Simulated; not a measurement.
# Vibrational modes of BaMoO₃

BaMoO₃ in the cubic space group Pm3̄m. Drawn are two of the zone-centre modes. The arrows give direction and relative size of each atom's displacement. Modes computed with PBEsol by linear response (a plane-wave cutoff of 420 eV and 12 × 12 × 12 k-points), at the computed lattice constants.

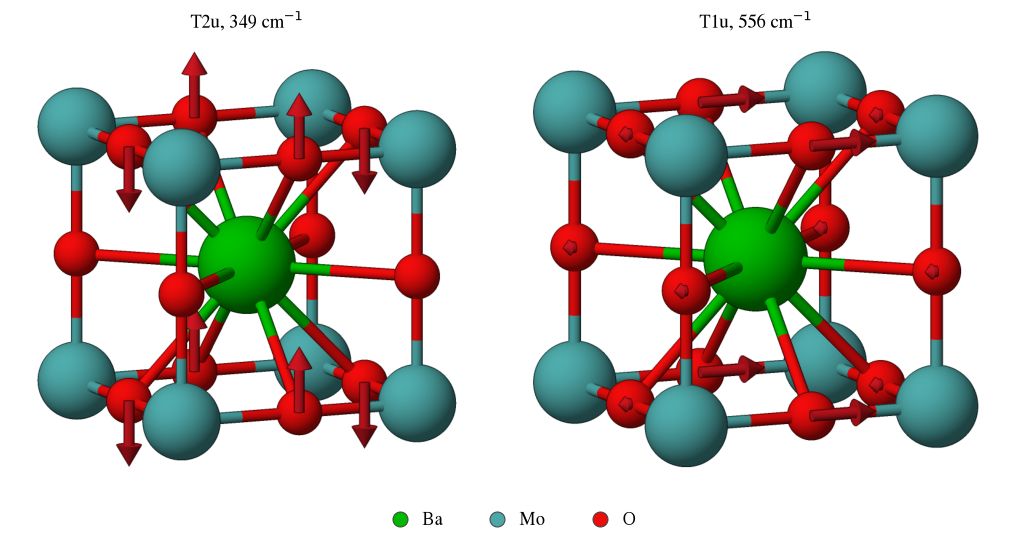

- The T2u mode at 349 cm⁻¹ is threefold, so the motion can also point elsewhere; in it only O atoms move.
- The T1u mode at 556 cm⁻¹ is threefold, so the motion can also point elsewhere; in it O has 94 % of the kinetic energy.

Whether BaMoO₃ takes this structure at room conditions isn't tested here.

Run time: 90 s on 4 threads of Arm Neoverse V1, shared host (DFPT phonons, PBEsol, BaMoO3, 5 atoms, k-mesh 12×12×12, cutoff 420 eV).
